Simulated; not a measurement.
# Magnons of GdB₄

GdB₄ in the tetragonal space group P4/mbm, a = 7.138 Å and c = 4.045 Å. Magnons computed with PBEsol with a Hubbard term (U − J = 6.0 eV on Gd, a chosen value on which the result depends), from exchange couplings between the atomic moments.

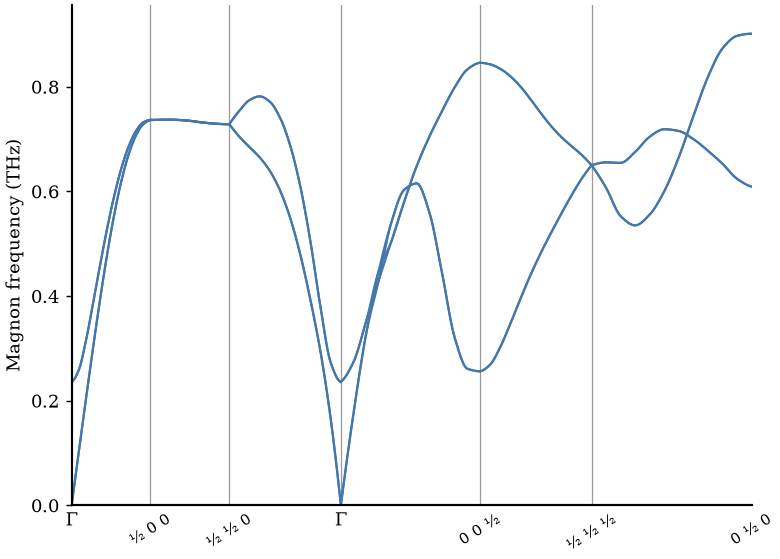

The order computed is antiferromagnetic, with moments of 7.00 μB on Gd. Of the magnetic orders that were compared for this material it has the lowest energy; the real crystal may still order differently. Four branches, one for each magnetic atom of the cell and coinciding in pairs, reach up to 0.90 THz, at (0, ½, 0). From Γ towards (½, 0, 0) the energy starts out roughly in proportion to the wavevector, as it should in an antiferromagnet. Points other than Γ are given in units of the reciprocal lattice vectors of the cell. The calculation is adiabatic: no gap from magnetic anisotropy, and no damping, which in a metal can wash out the upper branches.

Measured cost: 2.5 min on 1 × NVIDIA GB200 (shared by up to 2 runs) with 32 threads of Arm Neoverse V2, shared host (SCF, exchange couplings and bands, from a saved state, PBEsol+U, spin-polarised, GdB4, 20 atoms, k-mesh 6×6×12, cutoff 420 eV). The earlier runs whose files it reads are not counted.
